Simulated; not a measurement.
# BaS: vibrational heat capacity

BaS in the cubic space group Fm3̄m; a = 6.272 Å. The phonons behind the curve were computed with LDA by linear response on a 4 × 4 × 4 mesh of wavevectors (a plane-wave cutoff of 420 eV and 8 × 8 × 8 k-points), at the computed lattice constants.

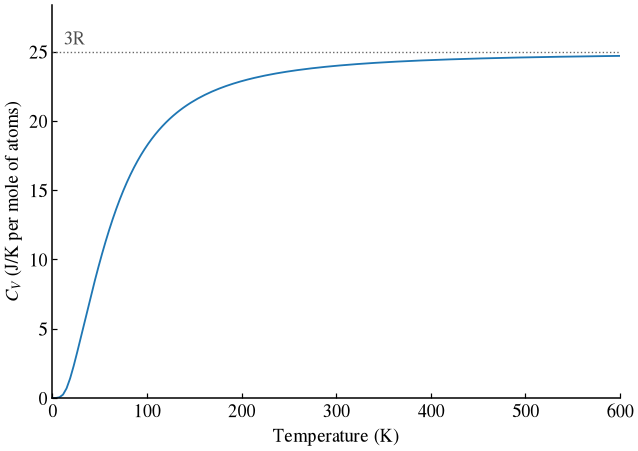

At 300 K the heat capacity is 24.0 J/K per mole of atoms, 96 % of the classical 3R = 24.9. Half of 3R is reached at 62 K and 90 % at 181 K. The highest phonon frequency is 254 cm⁻¹, which corresponds to 365 K: far below that temperature the stiffest modes are hardly excited. The calculation is harmonic and at constant volume, so a measured heat capacity at constant pressure lies somewhat higher at high temperature.

The run (DFPT phonons, LDA, BaS, 2 atoms, k-mesh 8×8×8, cutoff 420 eV, q-mesh 4×4×4) took 62 s on 4 threads of Intel Xeon Platinum 8488C (Sapphire Rapids), shared host.
